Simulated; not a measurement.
# BaRu₂As₂: phonon widths from electron–phonon coupling

BaRu₂As₂ (space group I4/mmm, No. 139), a = 4.144 Å and c = 12.048 Å. Computed with PBEsol: phonons by linear response on 4 × 4 × 4 wavevectors and couplings interpolated to a 20 × 20 × 20 mesh, at the computed lattice constants. The area of each dot shows the half width of that phonon.

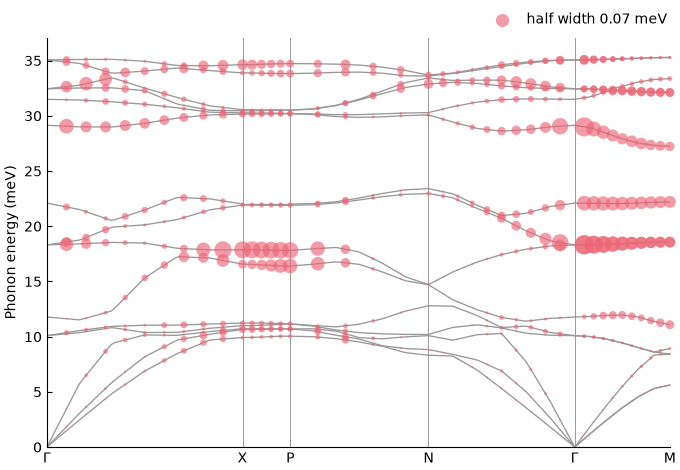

Phonons decay into electron–hole pairs, which gives them a width. The largest half width on these lines is 0.15 meV, for a phonon of 29.0 meV between Γ and M, about 10 % of the way from Γ. Dots stand at the 39 wavevectors for which widths are at hand; bare stretches of the lines say nothing on damping. Summed over the whole zone the coupling constant is λ = 0.21.

The run (DFPT phonons and electron-phonon coupling, PBEsol, BaAs2Ru2, 5 atoms, k-mesh 12×12×12, cutoff 420 eV, q-mesh 4×4×4, dense mesh 20×20×20) took 4.8 min on 1 × NVIDIA GB200 with 16 threads of Arm Neoverse V2, shared host.
